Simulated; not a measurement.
# Ba3Ta5O15 (P4/mbm): relaxation for a chemical potential

Wanted: Ba3Ta5O15 (P4/mbm) at rest, in the settings of the defect cells.

Program: an electronic-structure code. Level of theory: plane-wave PAW DFT, r2SCAN; relaxation of a reference phase for chemical potentials; PAW set soft_1. Results are calculated unless marked as measured.

## 1. Starting point

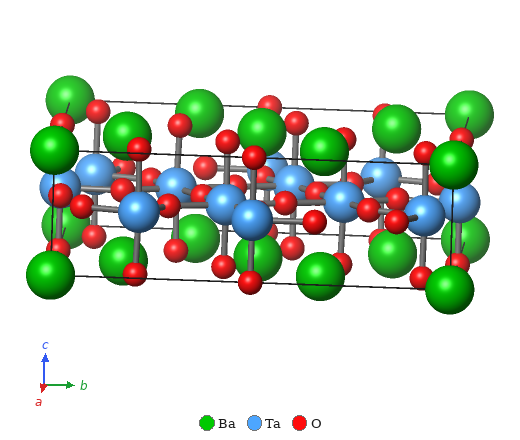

Start, viewed slightly off an axis; barium green, tantalum blue, oxygen red. Some periodic images of atoms are drawn too.

The cell holds 46 atoms: 6 Ba, 10 Ta and 30 O. Cell: a = 12.664 Å, b = 12.664 Å, c = 3.991 Å, α = 90.0°, β = 90.0°, γ = 90.0°.

## 2. Reference phase

Cell and atoms are relaxed together, until forces and stress fall under their thresholds.

r2scan/input.yaml

```yaml
crystal:
  lattice:
    - [12.6642874, 0.0, 0.0]
    - [0.0, 12.6642874, 0.0]
    - [0.0, 0.0, 3.9909945]
  atoms:
    - { symbol: Ba, position: [0.0, 0.0, 0.0] }
    - { symbol: Ba, position: [0.5, 0.5, 0.0] }
    - { symbol: Ba, position: [0.6693327, 0.1693327, 0.0] }
    - { symbol: Ba, position: [0.1693327, 0.3306673, 0.0] }
    - { symbol: Ba, position: [0.8306673, 0.6693327, 0.0] }
    - { symbol: Ba, position: [0.3306673, 0.8306673, 0.0] }
    - { symbol: Ta, position: [0.07650675, 0.78673821, 0.5] }
    - { symbol: Ta, position: [0.21326179, 0.07650675, 0.5] }
    - { symbol: Ta, position: [0.0, 0.5, 0.5] }
    - { symbol: Ta, position: [0.5, 0.0, 0.5] }
    - { symbol: Ta, position: [0.92349325, 0.21326179, 0.5] }
    - { symbol: Ta, position: [0.78673821, 0.92349325, 0.5] }
    - { symbol: Ta, position: [0.28673821, 0.57650675, 0.5] }
    - { symbol: Ta, position: [0.71326179, 0.42349325, 0.5] }
    - { symbol: Ta, position: [0.57650675, 0.71326179, 0.5] }
    - { symbol: Ta, position: [0.42349325, 0.28673821, 0.5] }
    - { symbol: O, position: [0.35901156, 0.43164827, 0.5] }
    - { symbol: O, position: [0.64098844, 0.56835173, 0.5] }
    - { symbol: O, position: [0.56835173, 0.35901156, 0.5] }
    - { symbol: O, position: [0.43164827, 0.64098844, 0.5] }
    - { symbol: O, position: [0.93164827, 0.85901156, 0.5] }
    - { symbol: O, position: [0.85901156, 0.06835173, 0.5] }
    - { symbol: O, position: [0.14098844, 0.93164827, 0.5] }
    - { symbol: O, position: [0.06835173, 0.14098844, 0.5] }
    - { symbol: O, position: [0.1561978, 0.4936314, 0.5] }
    - { symbol: O, position: [0.8438022, 0.5063686, 0.5] }
    - { symbol: O, position: [0.5063686, 0.1561978, 0.5] }
    - { symbol: O, position: [0.4936314, 0.8438022, 0.5] }
    - { symbol: O, position: [0.9936314, 0.6561978, 0.5] }
    - { symbol: O, position: [0.6561978, 0.0063686, 0.5] }
    - { symbol: O, position: [0.3438022, 0.9936314, 0.5] }
    - { symbol: O, position: [0.0063686, 0.3438022, 0.5] }
    - { symbol: O, position: [0.5, 0.0, 0.0] }
    - { symbol: O, position: [0.0, 0.5, 0.0] }
    - { symbol: O, position: [0.78167098, 0.28167098, 0.5] }
    - { symbol: O, position: [0.28167098, 0.21832902, 0.5] }
    - { symbol: O, position: [0.71832902, 0.78167098, 0.5] }
    - { symbol: O, position: [0.21832902, 0.71832902, 0.5] }
    - { symbol: O, position: [0.20852767, 0.07796898, 0.0] }
    - { symbol: O, position: [0.07796898, 0.79147233, 0.0] }
    - { symbol: O, position: [0.92203102, 0.20852767, 0.0] }
    - { symbol: O, position: [0.79147233, 0.92203102, 0.0] }
    - { symbol: O, position: [0.29147233, 0.57796898, 0.0] }
    - { symbol: O, position: [0.70852767, 0.42203102, 0.0] }
    - { symbol: O, position: [0.57796898, 0.70852767, 0.0] }
    - { symbol: O, position: [0.42203102, 0.29147233, 0.0] }
basis:
  ecutwfc: 500
  xc_grid: 2
hamiltonian:
  xc: r2scan
  pseudopotentials: { kind: paw, paw: { folder: soft_1 } }
kpoints:
  mp_grid: { grid: [3, 3, 10] }
scf:
  occupations: { method: fermi_dirac, width: 0.05 }
  max_iter: 150
output:
  forces: true
  stress: true
relax:
  f_tol: 0.01
  max_steps: 60
  cell: {}
checkpoint:
  write: "../r2scan.run"
  compress: false
  write_wavefunctions: false
  write_every: 100000
```

Command:

```bash
dft run input.yaml --threads 4 --pin off --max-ram 6594MiB --backend cpu --events-out ev --progress --plain --runs-dir out
```

Numbers of over 12 decimals in the logs are rounded to 6 here.

What it wrote:

```text
[... repeated set-up lines and file paths are left out, and long positions are rounded to six places ...]
Engine: dft, aarch64-unknown-linux-gnu
Pseudopotentials: kind: paw
Pseudopotential: Ba, paw, valence charge 10, recommended cutoff 500 eV (meta_gga), soft_1/Ba.paw
Pseudopotential: Ta, paw, valence charge 13, recommended cutoff 500 eV (meta_gga), soft_1/Ta.paw
Pseudopotential: O, paw, valence charge 6, recommended cutoff 500 eV (meta_gga), soft_1/O.paw
Functional definition: r2SCAN
  parameter k0 = 0.174
  parameter k1 = 0.065
  parameter a1 = 4.9479
  exchange = r2scan_x(k0 = k0, k1 = k1, a1 = a1)
  correlation = r2scan_c
Crystal: 46 atoms, lattice volume = 640.092 Å³
Basis set: ecut = 500 eV, 16315 PW (Γ), exchange–correlation on 192×192×60 points (8 copies of the dense FFT grid, shifted against one another)
Bands: 231, of which v1, the nominal top of the filled ones, is band 185 counted from 1 (184 counted from 0)
Symmetry: 16 space group operations
Space group: P4/mbm (ITA 127), of the structure as read, at distance tolerance 8.6e-5 Å
k-points: 18 of 90
Non-local potential: Ba, projectors of the file, l = 0: 3, l = 1: 2, l = 2: 2, l = 3: 2
Non-local potential: Ta, projectors of the file, l = 0: 3, l = 1: 2, l = 2: 2, l = 3: 1
Non-local potential: O, projectors of the file, l = 0: 2, l = 1: 2, l = 2: 1
PAW form: soft (Blöchl's): semilocal exchange-correlation on the pseudo side does not see the compensation charge
PAW frozen core: Ba, regenerated for the run's functional (the file was generated under x = pbe(κ = 0.804, μ = 0.219515), c = pbe(β = 0.066725))
PAW frozen core: Ta, regenerated for the run's functional (the file was generated under x = pbe(κ = 0.804, μ = 0.219515), c = pbe(β = 0.066725))
PAW frozen core: O, regenerated for the run's functional (the file was generated under x = pbe(κ = 0.804, μ = 0.219515), c = pbe(β = 0.066725))
PAW one-centre angular grid: Ba, 302 points (default); XC on 160 Gauss nodes
PAW one-centre angular grid: Ta, 590 points (default); XC on 160 Gauss nodes
PAW one-centre angular grid: O, 302 points (default); XC on 160 Gauss nodes
Initial density: superposition of atomic densities (chi_scale 0.1, normalization cell, long waves kept (reshape's long-wave potential 0.26 eV rms))
Initial wavefunctions: pseudopotential atomic-orbital guess
Functional: x = r2scan, c = r2scan; τ floored in thin density (d = 2e-4 eV/Å³)
SCF iter   1: F=—  HF=-152372.338774 eV  |F-HF|=—  |Δ(HF+E_count)|=         —  Δρ=5.38e-2  dr2=3.25e1  dr2_τ=3.17e0  ethr=3.10e-3  ⟨swp⟩=7.7  Hψ=18989  notcnv=0  defer=181
preconditioner: auto → Kerker (q_TF=auto, 2.490 Å⁻¹)  [metal: Δε(μ)=0.018 eV  Ē_g=13.092 eV  σ=0.050 eV  W_gap=0.09  n_scr=170 (ndim 8)  ℏωp=24.5 eV  f_vac=0.003  D(μ)=6.21/eV (n_scr^D=20)]
SCF iter   2: F=—  HF=-152372.130777 eV  |F-HF|=—  |Δ(HF+E_count)|=   2.08e-1  Δρ=3.44e-2  dr2=1.74e1  dr2_τ=4.91e-1  ethr=3.10e-3  ⟨swp⟩=2.9  Hψ=6832  notcnv=0  defer=497
SCF iter   3: F=—  HF=-152370.595539 eV  |F-HF|=—  |Δ(HF+E_count)|=    1.54e0  Δρ=1.25e-2  dr2=4.57e0  dr2_τ=1.34e-1  ethr=3.10e-3  ⟨swp⟩=3.5  Hψ=7920  notcnv=0  defer=503
SCF iter   4: F=—  HF=-152369.702298 eV  |F-HF|=—  |Δ(HF+E_count)|=   8.93e-1  Δρ=7.69e-3  dr2=1.47e0  dr2_τ=1.91e-2  ethr=1.24e-3  ⟨swp⟩=3.1  Hψ=6453  notcnv=0  defer=522
SCF iter   5: F=—  HF=-152369.501484 eV  |F-HF|=—  |Δ(HF+E_count)|=   2.01e-1  Δρ=4.25e-3  dr2=2.50e-1  dr2_τ=1.36e-2  ethr=3.96e-4  ⟨swp⟩=3.2  Hψ=6447  notcnv=0  defer=542
SCF iter   6: F=—  HF=-152369.470015 eV  |F-HF|=—  |Δ(HF+E_count)|=   3.15e-2  Δρ=2.16e-3  dr2=7.30e-2  dr2_τ=2.90e-3  ethr=6.75e-5  ⟨swp⟩=2.3  Hψ=6652  notcnv=0  defer=537
SCF iter   7: F=—  HF=-152369.460335 eV  |F-HF|=—  |Δ(HF+E_count)|=   9.68e-3  Δρ=1.50e-3  dr2=1.93e-2  dr2_τ=1.39e-3  ethr=1.97e-5  ⟨swp⟩=2.0  Hψ=5910  notcnv=0  defer=537
SCF iter   8: F=—  HF=-152369.456839 eV  |F-HF|=—  |Δ(HF+E_count)|=   3.50e-3  Δρ=3.78e-4  dr2=2.56e-3  dr2_τ=8.60e-5  ethr=5.23e-6  ⟨swp⟩=2.0  Hψ=5800  notcnv=0  defer=537
SCF iter   9: F=—  HF=-152369.456669 eV  |F-HF|=—  |Δ(HF+E_count)|=   1.70e-4  Δρ=2.30e-4  dr2=4.94e-4  dr2_τ=3.13e-5  ethr=6.91e-7  ⟨swp⟩=2.0  Hψ=5726  notcnv=0  defer=537
SCF iter  10: F=—  HF=-152369.456598 eV  |F-HF|=—  |Δ(HF+E_count)|=   7.04e-5  Δρ=1.29e-4  dr2=1.62e-4  dr2_τ=1.14e-5  ethr=1.34e-7  ⟨swp⟩=2.0  Hψ=6082  notcnv=0  defer=537
SCF iter  11: F=—  HF=-152369.456579 eV  |F-HF|=—  |Δ(HF+E_count)|=   1.94e-5  Δρ=3.80e-5  dr2=3.68e-5  dr2_τ=1.44e-6  ethr=4.39e-8  ⟨swp⟩=2.0  Hψ=5713  notcnv=0  defer=537
SCF iter  12: F=—  HF=-152369.457195 eV  |F-HF|=—  |Δ(HF+E_count)|=   6.16e-4  Δρ=1.68e-5  dr2=4.95e-6  dr2_τ=3.38e-7  ethr=9.95e-9  ⟨swp⟩=2.0  Hψ=5743  notcnv=0  defer=537
SCF iter  13: F=—  HF=-152369.457194 eV  |F-HF|=—  |Δ(HF+E_count)|=   7.75e-7  Δρ=9.18e-6  dr2=7.86e-7  dr2_τ=5.57e-8  ethr=1.34e-9  ⟨swp⟩=2.0  Hψ=5346  notcnv=0  defer=537
SCF iter  14: F=—  HF=-152369.457194 eV  |F-HF|=—  |Δ(HF+E_count)|=   6.99e-8  Δρ=7.24e-6  dr2=3.30e-7  dr2_τ=3.26e-8  ethr=2.12e-10  ⟨swp⟩=2.0  Hψ=6056  notcnv=0  defer=537
SCF iter  15: F=-152369.457194 eV  HF=-152369.457194 eV  |F-HF|=2.04e-8  |Δ(HF+E_count)|=   6.15e-8  Δρ=2.09e-6  dr2=4.69e-8  dr2_τ=2.93e-9  ethr=2.70e-11  ⟨swp⟩=3.0  Hψ=13957  notcnv=0
SCF 1 converged in 15 iterations: F = -152369.457194 eV  dr2 = 4.69e-8
  greatest PAW one-centre occupation: 1.000 electrons in one spin orbital (limit 2), on the Ta atom at site 9 (counted from 0), in its partial waves of l = 0
relax step   1: F+E_penalty+E_count = -152369.45719400 eV  Δ(F+E_penalty+E_count) = +0.000e0 eV  max|allowed force component| = 5.051e-2 eV/Å  Δτ_max = 0.0000 Å  P = -1.382 GPa  Ω = 640.092 Å³  (15 SCF iters, dr2 threshold 1.00e-7 eV, accepted)
[... the SCF cycles and remarks between the steps are left out from here to the last step ...]
relax step   2: F+E_penalty+E_count = -152369.47488883 eV  Δ(F+E_penalty+E_count) = -1.769e-2 eV  max|allowed force component| = 6.339e-2 eV/Å  Δτ_max = 0.0086 Å  P = +0.687 GPa  Ω = 633.340 Å³  energy of the carried Pulay correction = +3.237e-3 eV  (6 SCF iters, dr2 threshold 4.60e-6 eV, accepted)
relax step   3: F+E_penalty+E_count = -152369.48028017 eV  Δ(F+E_penalty+E_count) = -5.391e-3 eV  max|allowed force component| = 1.205e-2 eV/Å  Δτ_max = 0.0043 Å  P = +0.002 GPa  Ω = 635.571 Å³  energy of the carried Pulay correction = +2.163e-3 eV  (6 SCF iters, dr2 threshold 1.21e-6 eV, accepted)
[...]
SCF iter   5: F=-152369.478147 eV  HF=-152369.478147 eV  |F-HF|=1.16e-10  |Δ(HF+E_count)|=  1.75e-10  Δρ=1.50e-7  dr2=1.16e-10  dr2_τ=1.45e-11  ethr=1.00e-12  ⟨swp⟩=4.0  Hψ=11948  notcnv=0
SCF 6 converged in 5 iterations: F = -152369.478147 eV  dr2 = 1.16e-10
relax step   6: F+E_penalty+E_count = -152369.47814707 eV  Δ(F+E_penalty+E_count) = +2.187e-3 eV  max|allowed force component| = 8.883e-3 eV/Å  Δτ_max = 0.0000 Å  P = -0.008 GPa  Ω = 635.600 Å³  stress off target by 1.42e-2 GPa  SCF on the basis re-selected at this cell (its energy is not comparable with the rows above)  (5 SCF iters)
basis re-selected at this cell: Δ(F+E_penalty+E_count) = +2.187e-3 eV, ΔP = +0.003 GPa vs the last step (what re-selecting the basis moved, of the pressure what is left beyond the Pulay correction that the steps carried, after the strain that the cell walked [...]
SCF converged after 5 iterations
Free energy (F): -152369.478147 eV
Harris-Foulkes:  -152369.478147 eV  (|F-HF|=1.16e-10)
Internal energy: -152369.427520 eV  (E = F + TS)
E sigma→0 (E₀):  -152369.452834 eV
Entropy (-TS):   -0.050627 eV (-1.101 meV/atom)
Fermi energy:    12.484197 eV
--- Per-component energies (eV) ---
  E_band       = -2327.827190
  E_kinetic    = 9951.205724
  E_local      = -21804.358519  (includes V_loc(G=0)·N_el)
  E_nonlocal   = 2017.055244
  E_hartree    = 8144.512850
  E_xc         = -6293.170345
  E_vxc        = -6503.072359  (∫ρ·V_xc dr)
  E_paw        = -119621.027949  (= ΣΔE_a)
  E_vpaw       = -2644.181918  (= ΣTr[D̂ρ^β])
  E_aug_tail   = 0.009276  (compensation charges beyond the density's cutoff)
  E_vtau       = 366.489598  (kinetic-family band-sum trace: ∫τ·v_τ [+ j·A + Jᵃ·Aᵃ] dr)
  E_ewald      = -24755.552704
  E_core_change = -8.101098  (= ΣΔE_core)
  E_smearing   = -0.050627  (= −TS)
  E_closure    = -0.000000  (closes the sum)
  Σ components = -152369.478147   (vs F -152369.478147, Δ=0.00e0)
--- Forces (eV/Å), atoms counted from 1 ---
  atom   1  Ba    -0.00000000     0.00000000     0.00000000
  atom   2  Ba    -0.00000000    -0.00000000     0.00000000
  atom   3  Ba     0.00017563     0.00017563     0.00000000
  atom   4  Ba     0.00017563    -0.00017563     0.00000000
  atom   5  Ba    -0.00017563     0.00017563     0.00000000
  atom   6  Ba    -0.00017563    -0.00017563     0.00000000
  atom   7  Ta    -0.00207321    -0.00494017     0.00000000
  atom   8  Ta     0.00494017    -0.00207321     0.00000000
  atom   9  Ta     0.00000000     0.00000000     0.00000000
  atom  10  Ta     0.00000000     0.00000000     0.00000000
  atom  11  Ta     0.00207321     0.00494017     0.00000000
  atom  12  Ta    -0.00494017     0.00207321     0.00000000
  atom  13  Ta    -0.00494017    -0.00207321     0.00000000
  atom  14  Ta     0.00494017     0.00207321     0.00000000
  atom  15  Ta    -0.00207321     0.00494017     0.00000000
  atom  16  Ta     0.00207321    -0.00494017     0.00000000
  atom  17  O     -0.00259394     0.00443504     0.00000000
  atom  18  O      0.00259394    -0.00443504     0.00000000
  atom  19  O     -0.00443504    -0.00259394     0.00000000
  atom  20  O      0.00443504     0.00259394     0.00000000
  atom  21  O      0.00443504    -0.00259394     0.00000000
  atom  22  O     -0.00259394    -0.00443504     0.00000000
  atom  23  O      0.00259394     0.00443504     0.00000000
  atom  24  O     -0.00443504     0.00259394     0.00000000
  atom  25  O      0.00888345     0.00248626     0.00000000
  atom  26  O     -0.00888345    -0.00248626     0.00000000
  atom  27  O     -0.00248626     0.00888345     0.00000000
  atom  28  O      0.00248626    -0.00888345     0.00000000
  atom  29  O      0.00248626     0.00888345     0.00000000
  atom  30  O      0.00888345    -0.00248626     0.00000000
  atom  31  O     -0.00888345     0.00248626     0.00000000
  atom  32  O     -0.00248626    -0.00888345     0.00000000
  atom  33  O      0.00000000    -0.00000000     0.00000000
  atom  34  O     -0.00000000    -0.00000000     0.00000000
  atom  35  O      0.00144592     0.00144592     0.00000000
  atom  36  O      0.00144592    -0.00144592     0.00000000
  atom  37  O     -0.00144592     0.00144592     0.00000000
  atom  38  O     -0.00144592    -0.00144592     0.00000000
  atom  39  O      0.00401736    -0.00556078     0.00000000
  atom  40  O     -0.00556078    -0.00401736     0.00000000
  atom  41  O      0.00556078     0.00401736     0.00000000
  atom  42  O     -0.00401736     0.00556078     0.00000000
  atom  43  O     -0.00401736    -0.00556078     0.00000000
  atom  44  O      0.00401736     0.00556078     0.00000000
  atom  45  O     -0.00556078     0.00401736     0.00000000
  atom  46  O      0.00556078    -0.00401736     0.00000000
  max |Σ_I F_I| component: 3.47e-18 eV/Å
--- Stress (GPa, compression-positive) ---
       -0.004376       0.000000       0.000000
        0.000000      -0.004376       0.000000
        0.000000       0.000000      -0.014235
  P = ⅓ Tr σ = -0.0077 GPa (-0.077 kbar)
--- Relaxed structure (5 steps of the walk, 5 accepted, 1 SCFs on fresh bases) ---
  F+E_penalty+E_count = -152369.47814707 eV   max|allowed force component| = 8.883e-3 eV/Å   (the final SCF, on the basis selected at the relaxed cell)
  cell:  # Å, volume = 635.5996 Å³
    - [12.634580, 0, 0.0]
    - [0, 12.634580, 0.0]
    - [0.0, 0.0, 3.981640]
  atoms:
    - { symbol: Ba, position: [0, 0, 0.0] }
    - { symbol: Ba, position: [0.5, 0.5, 0.0] }
    - { symbol: Ba, position: [0.669264, 0.169264, 0.0] }
    - { symbol: Ba, position: [0.169264, 0.330736, 0.0] }
    - { symbol: Ba, position: [0.830736, 0.669264, 0.0] }
    - { symbol: Ba, position: [0.330736, 0.830736, 0.0] }
    - { symbol: Ta, position: [0.076570, 0.786920, 0.500000] }
    - { symbol: Ta, position: [0.213080, 0.076570, 0.500000] }
    - { symbol: Ta, position: [0, 0.5, 0.500000] }
    - { symbol: Ta, position: [0.5, 0, 0.500000] }
    - { symbol: Ta, position: [0.923430, 0.213080, 0.500000] }
    - { symbol: Ta, position: [0.786920, 0.923430, 0.500000] }
    - { symbol: Ta, position: [0.286920, 0.576570, 0.500000] }
    - { symbol: Ta, position: [0.713080, 0.423430, 0.500000] }
    - { symbol: Ta, position: [0.576570, 0.713080, 0.500000] }
    - { symbol: Ta, position: [0.423430, 0.286920, 0.500000] }
    - { symbol: O, position: [0.359427, 0.431770, 0.500000] }
    - { symbol: O, position: [0.640573, 0.568230, 0.500000] }
    - { symbol: O, position: [0.568230, 0.359427, 0.500000] }
    - { symbol: O, position: [0.431770, 0.640573, 0.500000] }
    - { symbol: O, position: [0.931770, 0.859427, 0.500000] }
    - { symbol: O, position: [0.859427, 0.068230, 0.500000] }
    - { symbol: O, position: [0.140573, 0.931770, 0.500000] }
    - { symbol: O, position: [0.068230, 0.140573, 0.500000] }
    - { symbol: O, position: [0.156298, 0.493319, 0.500000] }
    - { symbol: O, position: [0.843702, 0.506681, 0.500000] }
    - { symbol: O, position: [0.506681, 0.156298, 0.500000] }
    - { symbol: O, position: [0.493319, 0.843702, 0.500000] }
    - { symbol: O, position: [0.993319, 0.656298, 0.500000] }
    - { symbol: O, position: [0.656298, 0.006681, 0.500000] }
    - { symbol: O, position: [0.343702, 0.993319, 0.500000] }
    - { symbol: O, position: [0.006681, 0.343702, 0.500000] }
    - { symbol: O, position: [0.5, 0, 0.0] }
    - { symbol: O, position: [0, 0.5, 0.0] }
    - { symbol: O, position: [0.781281, 0.281281, 0.500000] }
    - { symbol: O, position: [0.281281, 0.218719, 0.500000] }
    - { symbol: O, position: [0.718719, 0.781281, 0.500000] }
    - { symbol: O, position: [0.218719, 0.718719, 0.500000] }
    - { symbol: O, position: [0.208288, 0.078030, 0.0] }
    - { symbol: O, position: [0.078030, 0.791712, 0.0] }
    - { symbol: O, position: [0.921970, 0.208288, 0.0] }
    - { symbol: O, position: [0.791712, 0.921970, 0.0] }
    - { symbol: O, position: [0.291712, 0.578030, 0.0] }
    - { symbol: O, position: [0.708288, 0.421970, 0.0] }
    - { symbol: O, position: [0.578030, 0.708288, 0.0] }
    - { symbol: O, position: [0.421970, 0.291712, 0.0] }
```

Wall time 10 min (4 threads of Arm Neoverse V2, shared host); peak memory 5.5 GiB.

Relaxation path:

```csv
step,energy less that of the first step (eV),largest force component (eV/Å),pressure (GPa),volume (Å³)
1,0.0000,0.0505,-1.38,640.09
2,-0.0177,0.0634,0.69,633.34
3,-0.0231,0.0120,0.00,635.57
4,-0.0231,0.0142,-0.01,635.61
5,-0.0231,0.0089,-0.01,635.60
6*,-0.0210,0.0089,-0.01,635.60
```

Relaxation steps marked * repeat the geometry before them on a plane-wave basis chosen anew for their cell, so energy and pressure can jump there.

Forces are held to the 16 operations that the run works with; a distortion that breaks them can't arise in this run.

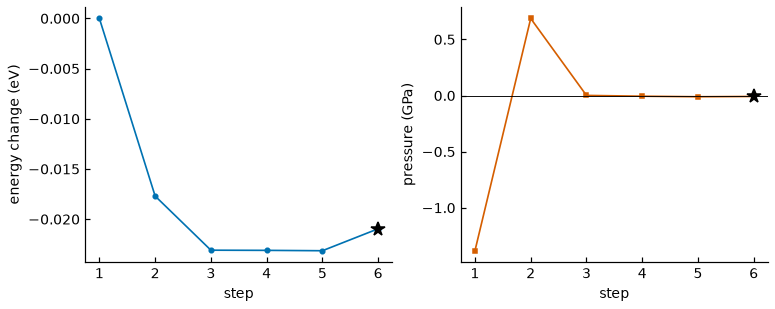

Energy and pressure along the relaxation. Stars mark steps on a basis chosen anew.

| conventional cell, symmetrised | before | after | change |
| --- | --- | --- | --- |
| a (Å) | 12.664 | 12.635 | -0.2 % |
| b (Å) | 12.664 | 12.635 | -0.2 % |
| c (Å) | 3.991 | 3.982 | -0.2 % |
| volume (Å³/atom) | 13.92 | 13.82 | -0.7 % |

Numbers from this step:

```yaml
energy_per_atom_on_the_program_s_zero: -3312.3794 eV
```

The relaxation ends with a largest force component of 0.0089 eV/Å and a pressure of -0.01 GPa.

## 3. Summary of results

| Item | Value |
| --- | --- |
| formation energy from Ba (bcc), Ta (bcc) and O (O2 molecule) | -3.271 eV/atom |
| volume per atom, start and end | 13.92 and 13.82 Å³ |
| cell vectors at the end, lengths | 12.635, 12.635, 3.982 Å |

In words: The cell shrank by 0.7 % in volume. From the first step to the last the energy fell by 0.021 eV, across changes of basis, and the largest move was 0.007 Å (O35 and 3 other atoms alike). The energy per atom is on the program's own zero and has a meaning only in differences between runs alike.

[Logs are printed without paths, hosts, clocks, repeated set-up lines and the standing remarks that a program may print on its own settings, such as how far it seeks lower states.]

[Elemental Th, Pa, Ac and Ra were run at their measured lattice, without relaxation.]

[Hosts, paths, dates, database ids (printed as entryN), source tags and the programs' standing remarks are cut or masked in the printed files.]
